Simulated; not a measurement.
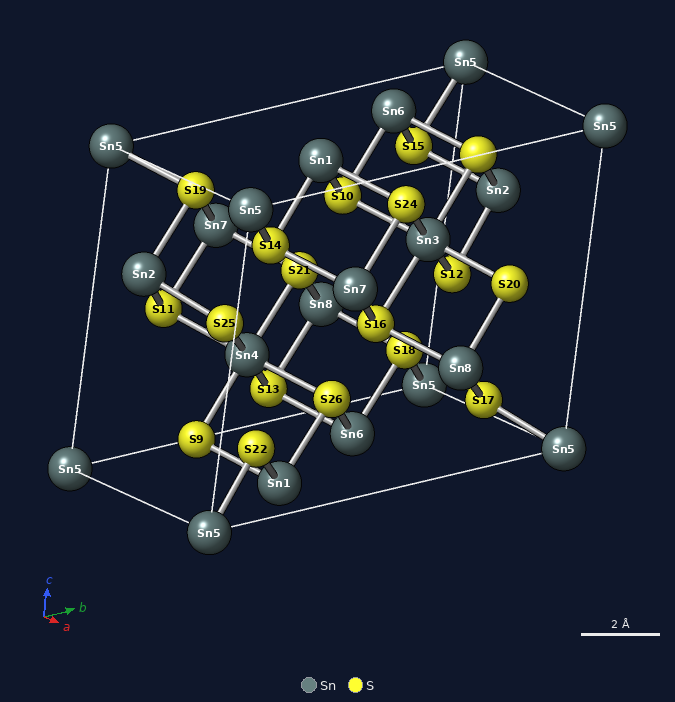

Figure 1. The starting structure (ball-and-stick view of the cell of the calculation, seen slightly off an axis; atoms are numbered from 1 in the order of the input). An atom can appear more than once, as a periodic image. Near neighbours in the periodic cell (some may lie outside the picture): Sn has 6 S at 2.54 to 2.62 Å; S has 2 Sn at 2.54 to 2.59 Å; S has 3 Sn at 2.59 to 2.62 Å.

Geometry relaxation of Sn₄S₉ (charge −1) (part 1 of 4)

Sn₄S₉ (defect cell, 26 atoms in the cell, total charge −1), computed with DFT PBE, scalar-relativistic, plane waves, PAW, spin-polarised.

The structure derives from a Materials Project entry. It belongs to a series of runs on one base structure; here: Sn vacancy (site a), charge -1, atoms relaxed at the host's cell. Figures and captions count atoms from 1; the log counts them from 0 in places.

The input
```yaml
crystal:
  lattice:
    - [-5.5546873704, -3.2070002486, -6.8276761257]
    - [0.0, 6.4140004972, -6.8276761257]
    - [5.5546873704, -3.2070002486, -6.8276761257]
  atoms:
    - { symbol: Sn, position: [0.6663481466, 0.3296697738, -0.0002078936] }
    - { symbol: Sn, position: [0.3331604837, 9.94756e-05, 0.6672665527] }
    - { symbol: Sn, position: [0.6683941671, 0.6703598203, 0.6664603225] }
    - { symbol: Sn, position: [0.3341762442, 0.329766913, 0.3321185302] }
    - { symbol: Sn, position: [0.0014964859, -6.6621e-05, -0.0011735581] }
    - { symbol: Sn, position: [0.3345421042, 0.6656965354, 0.0002987881] }
    - { symbol: Sn, position: [1.0001736435, 0.3344122616, 0.6659211356] }
    - { symbol: Sn, position: [1.0006216879, 0.6703829141, 0.3341558648] }
    - { symbol: S, position: [0.4815863629, 0.1513603031, 0.1455049524], spin: 0.167 }
    - { symbol: S, position: [0.4841054992, 0.4848780582, 0.8146213839] }
    - { symbol: S, position: [0.147122519, 0.1502275541, 0.4841085177] }
    - { symbol: S, position: [0.4931215933, 0.8287611837, 0.4837501494], spin: 0.167 }
    - { symbol: S, position: [0.148767717, 0.4850650604, 0.1498477073] }
    - { symbol: S, position: [0.8181401731, 0.1502868494, 0.8128957922] }
    - { symbol: S, position: [0.1506245229, 0.8162992478, 0.8163453036] }
    - { symbol: S, position: [0.8171077931, 0.4855751732, 0.4830162271] }
    - { symbol: S, position: [0.8161112665, 0.8288601172, 0.1576181761], spin: 0.167 }
    - { symbol: S, position: [0.1874183752, 0.8497616119, 0.1824051823] }
    - { symbol: S, position: [0.1840401547, 0.1838506752, 0.8498839395] }
    - { symbol: S, position: [0.8561899041, 0.8435533785, 0.5220478776], spin: 0.167 }
    - { symbol: S, position: [0.186090238, 0.5151132174, 0.5163353766] }
    - { symbol: S, position: [0.8432270091, 0.1726611131, 0.182882523], spin: 0.167 }
    - { symbol: S, position: [0.5166173357, 0.8496642775, 0.8534087788] }
    - { symbol: S, position: [0.8506084766, 0.5149900903, 0.8519193527] }
    - { symbol: S, position: [0.518425962, 0.1743950325, 0.5063143868], spin: 0.167 }
    - { symbol: S, position: [0.5176477851, 0.5143481508, 0.1833892815] }
  host:
    lattice:
      - [3.7031249136, 0.0, 0.0]
      - [-1.8515624568, 3.2070002486, 0.0]
      - [0.0, 0.0, 6.8276761257]
    atoms:
      - { symbol: Sn, position: [0.0, 0.0, 0.0] }
      - { symbol: S, position: [0.3333333333, 0.6666666667, 0.2164499894] }
      - { symbol: S, position: [0.6666666667, 0.3333333333, 0.7835500106] }
total_charge: -1
basis:
  ecutwfc: 420
  xc_grid: 2
kpoints:
  mp_grid: { grid: [2, 2, 2], shift: [0.5, 0.5, 0.5] }
hamiltonian:
  xc: pbe
scf:
  occupations: { method: gaussian, width: 0.01 }
output:
  forces: true
  stress: false
  eigenvalues: true
  populations: true
  charged_corrections:
    defect_position: [0.66666667, 0.0, 0.33333333]
    epsilon: [[16.679, 0.0, 0.0], [0.0, 16.679, 0.0], [0.0, 0.0, 3.6595]]
  write_density: true
  write_potential: true
  elf: true
  volumetric_format: npy
magnetization:
  spin_polarized: true
relax:
  adjacent_minimum: "off"
  f_tol: 0.025
  max_steps: 45
```

Run on 4 threads of Intel Xeon (Granite Rapids), 32 GiB of memory available, shared host.

Launch command:
```bash
dft run input.yaml --threads 4 --pin off --max-ram 10240MiB --backend cpu --events-out ev --progress --plain --runs-dir out
```

Output
```
Engine: dft, x86_64-unknown-linux-gnu
Pseudopotentials: kind: paw
Pseudopotential: Sn, paw, valence charge 14, recommended cutoff 420 eV (normal), Sn.paw
Pseudopotential: S, paw, valence charge 6, recommended cutoff 420 eV (normal), S.paw
Functional definition: PBE
  parameter kappa = 0.804
  parameter beta = 0.06672455060314922
  exchange = pbe_x(kappa = kappa, mu = beta*pi^2/3)
  correlation = pbe_c(beta = beta)
Crystal: 26 atoms, lattice volume = 729.765 Å³
Basis set: ecut = 420 eV, 14267 PW (Γ), exchange–correlation on 128×128×128 points (8 copies of the dense FFT grid, shifted against one another)
Bands: 138, of which v1, the nominal top of the filled ones, is band 111 counted from 1 (110 counted from 0)
Symmetry: 1 space group operations
Space group: P1 (ITA 1), of the structure as read, at distance tolerance 9.0e-5 Å
Magnetic group: BNS 1.1 (UNI 1), of the structure as read, at distance tolerance 9.0e-5 Å
k-points: 4 of 8 (time reversal used)
Non-local potential: Sn, projectors of the file, l = 0: 2, l = 1: 2, l = 2: 2, l = 3: 2
Non-local potential: S, projectors of the file, l = 0: 2, l = 1: 2, l = 2: 2
PAW form: soft (Blöchl's): semilocal exchange-correlation on the pseudo side does not see the compensation charge
PAW one-centre angular grid: Sn, 590 points (default); XC on 64 Gauss nodes
PAW one-centre angular grid: S, 110 points (default); XC on 64 Gauss nodes
Initial density: superposition of atomic densities (chi_scale 0.1, normalization cell, long waves kept (reshape's long-wave potential 0.11 eV rms))
Starting moments: Σ|m| = 1.002 μB on 6 of 26 sites
Initial wavefunctions: pseudopotential atomic-orbital guess
Functional: x = pbe(κ = 0.804, μ = 0.2195149727645171), c = pbe(β = 0.06672455060314922)
SCF iter   1: F=—  HF=-64432.932255 eV  |F-HF|=—  |Δ(HF+E_count)|=         —  Δρ=1.49e-2 (↑1.48e-2 ↓1.49e-2)  dr2=8.40e0  dr2_m=1.81e-2  M=1.000 μB ∫|m|=1.088 μB  β_m=0.30  ethr=3.10e-3  ⟨swp⟩=6.2  Hψ=4620  notcnv=0  defer=72
preconditioner: auto → Resta (q_TF=auto, 2.236 Å⁻¹)  ε∞=3.0  [insulator: Δε(μ)=0.052 eV  Ē_g=14.541 eV  σ=0.010 eV  W_gap=1.00  n_scr=136 (ndim 8)  ℏωp=20.4 eV  f_vac=0.134  D(μ)=0.04/eV (n_scr^D=0)  ε∞_Penn≈3.0]
spin=Collinear: Resta preconditioning applied to the charge; magnetization (m = ρ↑ − ρ↓) channel mixes plain (no charge-response kernel on spin).
SCF iter   2: F=—  HF=-64431.414501 eV  |F-HF|=—  |Δ(HF+E_count)|=    1.52e0  Δρ=1.10e-2 (↑1.09e-2 ↓1.10e-2)  dr2=4.25e0  dr2_m=3.38e-2  M=1.494 μB ∫|m|=1.556 μB  β_m=1.00  ethr=3.10e-3  ⟨swp⟩=2.0  Hψ=1333  notcnv=0  defer=149
SCF iter   3: F=—  HF=-64431.170111 eV  |F-HF|=—  |Δ(HF+E_count)|=   2.44e-1  Δρ=9.16e-3 (↑7.91e-3 ↓9.16e-3)  dr2=2.50e0  dr2_m=4.50e-2  M=2.000 μB ∫|m|=2.085 μB  β_m=0.30  ethr=1.92e-3  ⟨swp⟩=2.1  Hψ=1103  notcnv=0  defer=149
SCF iter   4: F=—  HF=-64431.004013 eV  |F-HF|=—  |Δ(HF+E_count)|=   1.66e-1  Δρ=5.49e-3 (↑4.19e-3 ↓5.49e-3)  dr2=5.79e-1  dr2_m=5.57e-2  M=2.500 μB ∫|m|=2.574 μB  β_m=1.00  ethr=1.13e-3  ⟨swp⟩=2.2  Hψ=1510  notcnv=0  defer=149
SCF iter   5: F=—  HF=-64431.097130 eV  |F-HF|=—  |Δ(HF+E_count)|=   9.31e-2  Δρ=3.36e-3 (↑2.78e-3 ↓3.36e-3)  dr2=1.71e-1  dr2_m=2.33e-2  M=3.000 μB ∫|m|=3.134 μB  β_m=1.00  ethr=2.62e-4  ⟨swp⟩=2.0  Hψ=1692  notcnv=0  defer=159
SCF iter   6: F=—  HF=-64431.130727 eV  |F-HF|=—  |Δ(HF+E_count)|=   3.36e-2  Δρ=1.67e-3 (↑9.19e-4 ↓1.67e-3)  dr2=8.65e-2  dr2_m=3.67e-3  M=3.000 μB ∫|m|=3.210 μB  β_m=0.30  ethr=7.74e-5  ⟨swp⟩=2.5  Hψ=1526  notcnv=0  defer=163
SCF iter   7: F=—  HF=-64431.124105 eV  |F-HF|=—  |Δ(HF+E_count)|=   6.62e-3  Δρ=1.17e-3 (↑5.32e-4 ↓1.17e-3)  dr2=2.35e-2  dr2_m=3.20e-3  M=3.000 μB ∫|m|=3.215 μB  β_m=0.30  ethr=3.91e-5  ⟨swp⟩=2.0  Hψ=1155  notcnv=0  defer=163
Mixer restart at iter 7: flushing history
spin-set hold released at iteration 7 (site moments contracting): the magnetisation degrees of freedom join the quasi-Newton model from the next iteration; the mixer history was flushed
SCF iter   8: F=—  HF=-64431.123493 eV  |F-HF|=—  |Δ(HF+E_count)|=   6.12e-4  Δρ=4.69e-4 (↑4.24e-4 ↓4.69e-4)  dr2=8.46e-3  dr2_m=4.62e-4  M=3.000 μB ∫|m|=3.218 μB  β_m=0.31  ethr=1.07e-5  ⟨swp⟩=2.0  Hψ=1393  notcnv=0  defer=163
SCF iter   9: F=—  HF=-64431.124018 eV  |F-HF|=—  |Δ(HF+E_count)|=   5.24e-4  Δρ=6.97e-4 (↑3.02e-4 ↓6.97e-4)  dr2=7.81e-3  dr2_m=1.23e-3  M=3.000 μB ∫|m|=3.220 μB  β_m=0.27  ethr=3.83e-6  ⟨swp⟩=2.0  Hψ=1197  notcnv=0  defer=163
SCF iter  10: F=—  HF=-64431.124378 eV  |F-HF|=—  |Δ(HF+E_count)|=   3.60e-4  Δρ=2.41e-4 (↑1.74e-4 ↓2.41e-4)  dr2=5.58e-4  dr2_m=2.07e-4  M=3.000 μB ∫|m|=3.224 μB  β_m=0.34  ethr=3.53e-6  ⟨swp⟩=2.0  Hψ=1213  notcnv=0  defer=163
SCF iter  11: F=—  HF=-64431.124967 eV  |F-HF|=—  |Δ(HF+E_count)|=   5.89e-4  Δρ=1.30e-4 (↑6.23e-5 ↓1.30e-4)  dr2=2.42e-4  dr2_m=4.02e-5  M=3.000 μB ∫|m|=3.227 μB  β_m=0.57  ethr=2.53e-7  ⟨swp⟩=2.0  Hψ=1559  notcnv=0  defer=163
SCF iter  12: F=—  HF=-64431.125062 eV  |F-HF|=—  |Δ(HF+E_count)|=   9.58e-5  Δρ=7.87e-5 (↑2.60e-5 ↓7.87e-5)  dr2=1.68e-4  dr2_m=1.15e-5  M=3.000 μB ∫|m|=3.228 μB  β_m=0.53  ethr=1.10e-7  ⟨swp⟩=2.0  Hψ=1459  notcnv=0  defer=163
SCF iter  13: F=—  HF=-64431.125072 eV  |F-HF|=—  |Δ(HF+E_count)|=   9.99e-6  Δρ=1.60e-5 (↑9.73e-6 ↓1.60e-5)  dr2=6.07e-6  dr2_m=5.55e-7  M=3.000 μB ∫|m|=3.228 μB  β_m=0.60  ethr=7.07e-9  ⟨swp⟩=18.9  Hψ=10820  notcnv=0
SCF iter  14: F=-64431.125077 eV  HF=-64431.125076 eV  |F-HF|=4.62e-7  |Δ(HF+E_count)|=   3.72e-6  Δρ=6.01e-6 (↑4.28e-6 ↓6.01e-6)  dr2=9.09e-7  dr2_m=6.75e-8  M=3.000 μB ∫|m|=3.228 μB  ethr=2.75e-9  ⟨swp⟩=11.1  Hψ=8019  notcnv=0
SCF 1 converged in 14 iterations: F = -64431.125077 eV  dr2 = 9.09e-7
  greatest PAW one-centre occupation: 0.993 electrons in one spin orbital (limit 2), on the Sn atom at site 4 (counted from 0), in its partial waves of l = 2
relax step   1: F+E_penalty+E_count = -64431.12507664 eV  Δ(F+E_penalty+E_count) = +0.000e0 eV  max|allowed force component| = 3.800e-1 eV/Å  Δτ_max = 0.0000 Å  (14 SCF iters, dr2 threshold 1.56e-5 eV, accepted)
Initial density: handed on by an earlier stage of this run
Starting moments: Σ|m| = 1.002 μB on 6 of 26 sites; this step starts from the density that it was given
Initial wavefunctions: those handed on with the density
iter 1 solved again at ethr=6.03e-5 eV; its pass at ethr=3.10e-3 eV (dr2=1.33e-1 eV) is discarded
SCF iter   1: F=—  HF=-64431.143390 eV  |F-HF|=—  |Δ(HF+E_count)|=         —  Δρ=1.94e-3 (↑1.82e-3 ↓1.94e-3)  dr2=1.33e-1  dr2_m=6.21e-3  M=3.000 μB ∫|m|=3.206 μB  β_m=0.30  ethr=6.03e-5  ⟨swp⟩=1.9  Hψ=3536  notcnv=0  defer=163
preconditioner: auto → none  [metal: Δε(μ)=0.007 eV  Ē_g=14.985 eV  σ=0.010 eV  W_gap=0.37  n_scr=136 (ndim 8)  ℏωp=20.4 eV  f_vac=0.158  D(μ)=25.11/eV (n_scr^D=196)]
SCF iter   2: F=—  HF=-64431.130774 eV  |F-HF|=—  |Δ(HF+E_count)|=   1.26e-2  Δρ=2.37e-3 (↑1.32e-3 ↓2.37e-3)  dr2=1.42e-1  dr2_m=8.46e-3  M=3.000 μB ∫|m|=3.187 μB  β_m=0.28  ethr=6.02e-5  ⟨swp⟩=3.1  Hψ=1395  notcnv=0  defer=163
SCF iter   3: F=—  HF=-64431.135473 eV  |F-HF|=—  |Δ(HF+E_count)|=   4.70e-3  Δρ=2.84e-3 (↑1.05e-3 ↓2.84e-3)  dr2=2.48e-1  dr2_m=1.23e-2  M=3.000 μB ∫|m|=3.193 μB  β_m=0.21  ethr=6.02e-5  ⟨swp⟩=2.9  Hψ=1259  notcnv=0  defer=163
SCF iter   4: F=—  HF=-64431.121604 eV  |F-HF|=—  |Δ(HF+E_count)|=   1.39e-2  Δρ=1.11e-3 (↑7.99e-4 ↓1.11e-3)  dr2=1.78e-2  dr2_m=2.59e-3  M=3.000 μB ∫|m|=3.191 μB  β_m=0.19  ethr=6.02e-5  ⟨swp⟩=2.2  Hψ=1138  notcnv=0  defer=163
SCF iter   5: F=—  HF=-64431.122341 eV  |F-HF|=—  |Δ(HF+E_count)|=   7.37e-4  Δρ=5.30e-4 (↑3.78e-4 ↓5.30e-4)  dr2=1.66e-3  dr2_m=8.88e-4  M=3.000 μB ∫|m|=3.190 μB  β_m=0.27  ethr=8.05e-6  ⟨swp⟩=2.8  Hψ=1524  notcnv=0  defer=163
SCF iter   6: F=—  HF=-64431.124012 eV  |F-HF|=—  |Δ(HF+E_count)|=   1.67e-3  Δρ=2.83e-4 (↑1.95e-4 ↓2.83e-4)  dr2=1.08e-3  dr2_m=2.88e-4  M=3.000 μB ∫|m|=3.190 μB  β_m=0.26  ethr=7.52e-7  ⟨swp⟩=2.0  Hψ=1635  notcnv=0  defer=163
SCF iter   7: F=—  HF=-64431.124280 eV  |F-HF|=—  |Δ(HF+E_count)|=   2.68e-4  Δρ=1.72e-4 (↑1.21e-4 ↓1.72e-4)  dr2=2.95e-4  dr2_m=1.18e-4  M=3.000 μB ∫|m|=3.190 μB  β_m=0.27  ethr=4.86e-7  ⟨swp⟩=2.0  Hψ=1417  notcnv=0  defer=163
SCF iter   8: F=—  HF=-64431.124406 eV  |F-HF|=—  |Δ(HF+E_count)|=   1.26e-4  Δρ=1.25e-4 (↑7.65e-5 ↓1.25e-4)  dr2=1.81e-4  dr2_m=5.57e-5  M=3.000 μB ∫|m|=3.191 μB  β_m=0.25  ethr=1.34e-7  ⟨swp⟩=2.0  Hψ=1460  notcnv=0  defer=163
SCF iter   9: F=—  HF=-64431.124460 eV  |F-HF|=—  |Δ(HF+E_count)|=   5.34e-5  Δρ=7.12e-5 (↑4.73e-5 ↓7.12e-5)  dr2=2.43e-5  dr2_m=1.94e-5  M=3.000 μB ∫|m|=3.191 μB  β_m=0.30  ethr=8.20e-8  ⟨swp⟩=2.0  Hψ=1449  notcnv=0  defer=163
SCF iter  10: F=—  HF=-64431.124484 eV  |F-HF|=—  |Δ(HF+E_count)|=   2.45e-5  Δρ=4.58e-5 (↑3.28e-5 ↓4.58e-5)  dr2=2.12e-5  dr2_m=7.41e-6  M=3.000 μB ∫|m|=3.191 μB  β_m=0.32  ethr=4.08e-9  ⟨swp⟩=19.2  Hψ=10871  notcnv=0
iter 11 did not close the SCF: its close was put off for a magnetic moment that had not settled (scf_convergence_deferred on its scf_iter line)
SCF iter  11: F=-64431.124493 eV  HF=-64431.124495 eV  |F-HF|=1.44e-6  |Δ(HF+E_count)|=   1.04e-5  Δρ=2.65e-5 (↑1.77e-5 ↓2.65e-5)  dr2=6.84e-6  dr2_m=2.24e-6  M=3.000 μB ∫|m|=3.191 μB  β_m=0.34  ethr=4.08e-9  ⟨swp⟩=10.0  Hψ=8346  notcnv=0
iter 12 did not close the SCF: its close was put off for a magnetic moment that had not settled (scf_convergence_deferred on its scf_iter line)
SCF iter  12: F=-64431.124494 eV  HF=-64431.124497 eV  |F-HF|=3.45e-6  |Δ(HF+E_count)|=   2.85e-6  Δρ=1.75e-5 (↑9.40e-6 ↓1.75e-5)  dr2=5.44e-6  dr2_m=8.60e-7  M=3.000 μB ∫|m|=3.191 μB  β_m=0.32  ethr=3.10e-9  ⟨swp⟩=8.8  Hψ=8068  notcnv=0
iter 13 did not close the SCF: its close was put off for a magnetic moment that had not settled (scf_convergence_deferred on its scf_iter line)
SCF iter  13: F=-64431.124493 eV  HF=-64431.124498 eV  |F-HF|=5.25e-6  |Δ(HF+E_count)|=   8.95e-7  Δρ=1.47e-5 (↑6.05e-6 ↓1.47e-5)  dr2=6.54e-6  dr2_m=4.34e-7  M=3.000 μB ∫|m|=3.191 μB  β_m=0.25  ethr=2.46e-9  ⟨swp⟩=8.1  Hψ=7785  notcnv=0
iter 14 did not close the SCF: its close was put off for a magnetic moment that had not settled (scf_convergence_deferred on its scf_iter line)
SCF iter  14: F=-64431.124498 eV  HF=-64431.124498 eV  |F-HF|=2.03e-8  |Δ(HF+E_count)|=   2.39e-7  Δρ=5.67e-6 (↑4.53e-6 ↓5.67e-6)  dr2=2.74e-7  dr2_m=1.37e-7  M=3.000 μB ∫|m|=3.192 μB  β_m=0.33  ethr=2.46e-9  ⟨swp⟩=7.4  Hψ=6674  notcnv=0
SCF iter  15: F=-64431.124498 eV  HF=-64431.124498 eV  |F-HF|=8.80e-8  |Δ(HF+E_count)|=   1.75e-7  Δρ=4.25e-6 (↑2.92e-6 ↓4.25e-6)  dr2=2.29e-7  dr2_m=6.61e-8  M=3.000 μB ∫|m|=3.192 μB  ethr=1.24e-10  ⟨swp⟩=6.8  Hψ=6700  notcnv=0
SCF 2 converged in 15 iterations: F = -64431.124498 eV  dr2 = 2.29e-7
[... from here on the iterations of each SCF are left out, up to the last one ...]
relax step   2: F+E_penalty+E_count = -64431.12449812 eV  Δ(F+E_penalty+E_count) = +5.785e-4 eV  max|allowed force component| = 3.293e-1 eV/Å  Δτ_max = 0.0770 Å  (15 SCF iters, dr2 threshold 9.02e-6 eV, rejected (line search))
[... from here on the SCF iterations and repeated set-up lines of each step are left out, up to the last step ...]
SCF 3 converged in 19 iterations: F = -64431.180475 eV  dr2 = 5.49e-9
relax step   3: F+E_penalty+E_count = -64431.18047458 eV  Δ(F+E_penalty+E_count) = -5.540e-2 eV  max|allowed force component| = 1.117e-1 eV/Å  Δτ_max = 0.0374 Å  (19 SCF iters, accepted)
SCF 4 converged in 10 iterations: F = -64431.199958 eV  dr2 = 1.27e-7
relax step   4: F+E_penalty+E_count = -64431.19995796 eV  Δ(F+E_penalty+E_count) = -1.948e-2 eV  max|allowed force component| = 4.625e-2 eV/Å  Δτ_max = 0.1000 Å  (10 SCF iters, dr2 threshold 7.80e-7 eV, accepted)
SCF 5 converged in 20 iterations: F = -64431.204457 eV  dr2 = 1.25e-9
relax step   5: F+E_penalty+E_count = -64431.20445746 eV  Δ(F+E_penalty+E_count) = -4.500e-3 eV  max|allowed force component| = 7.812e-2 eV/Å  Δτ_max = 0.1500 Å  (20 SCF iters, accepted)
SCF 6 converged in 13 iterations: F = -64431.208980 eV  dr2 = 2.70e-8
relax step   6: F+E_penalty+E_count = -64431.20897994 eV  Δ(F+E_penalty+E_count) = -4.522e-3 eV  max|allowed force component| = 3.306e-2 eV/Å  Δτ_max = 0.0223 Å  (13 SCF iters, dr2 threshold 1.05e-6 eV, accepted)
SCF 7 converged in 11 iterations: F = -64431.210223 eV  dr2 = 1.79e-8
relax step   7: F+E_penalty+E_count = -64431.21022318 eV  Δ(F+E_penalty+E_count) = -1.243e-3 eV  max|allowed force component| = 2.984e-2 eV/Å  Δτ_max = 0.0321 Å  (11 SCF iters, accepted)
SCF 8 converged in 10 iterations: F = -64431.211009 eV  dr2 = 3.50e-9
relax step   8: F+E_penalty+E_count = -64431.21100905 eV  Δ(F+E_penalty+E_count) = -7.859e-4 eV  max|allowed force component| = 7.374e-3 eV/Å  Δτ_max = 0.0151 Å  (10 SCF iters, accepted)
SCF 9 converged in 13 iterations: F = -64431.211036 eV  dr2 = 7.94e-10
relax step   9: F+E_penalty+E_count = -64431.21103642 eV  Δ(F+E_penalty+E_count) = -2.737e-5 eV  max|allowed force component| = 4.971e-3 eV/Å  Δτ_max = 0.0064 Å  (13 SCF iters, accepted)
SCF 10 converged in 10 iterations: F = -64431.211049 eV  dr2 = 3.21e-9
relax step  10: F+E_penalty+E_count = -64431.21104871 eV  Δ(F+E_penalty+E_count) = -1.230e-5 eV  max|allowed force component| = 2.491e-3 eV/Å  Δτ_max = 0.0016 Å  (10 SCF iters, accepted)
SCF 11 converged in 9 iterations: F = -64431.211056 eV  dr2 = 6.73e-10
relax step  11: F+E_penalty+E_count = -64431.21105570 eV  Δ(F+E_penalty+E_count) = -6.986e-6 eV  max|allowed force component| = 1.921e-3 eV/Å  Δτ_max = 0.0009 Å  (9 SCF iters, accepted)
SCF 12 converged in 10 iterations: F = -64431.211067 eV  dr2 = 2.44e-9
relax step  12: F+E_penalty+E_count = -64431.21106721 eV  Δ(F+E_penalty+E_count) = -1.150e-5 eV  max|allowed force component| = 3.544e-3 eV/Å  Δτ_max = 0.0019 Å  (10 SCF iters, accepted)
SCF 13 converged in 13 iterations: F = -64431.211100 eV  dr2 = 2.96e-9
relax step  13: F+E_penalty+E_count = -64431.21109962 eV  Δ(F+E_penalty+E_count) = -3.242e-5 eV  max|allowed force component| = 7.625e-3 eV/Å  Δτ_max = 0.0058 Å  (13 SCF iters, accepted)
SCF 14 converged in 11 iterations: F = -64431.211136 eV  dr2 = 1.73e-8
relax step  14: F+E_penalty+E_count = -64431.21113649 eV  Δ(F+E_penalty+E_count) = -3.687e-5 eV  max|allowed force component| = 5.650e-2 eV/Å  Δτ_max = 0.0638 Å  (11 SCF iters, accepted)
SCF 15 converged in 7 iterations: F = -64431.211573 eV  dr2 = 3.45e-8
relax step  15: F+E_penalty+E_count = -64431.21157262 eV  Δ(F+E_penalty+E_count) = -4.361e-4 eV  max|allowed force component| = 5.955e-2 eV/Å  Δτ_max = 0.0046 Å  (7 SCF iters, dr2 threshold 3.19e-6 eV, accepted)
SCF 16 converged in 11 iterations: F = -64431.198828 eV  dr2 = 5.56e-7
```
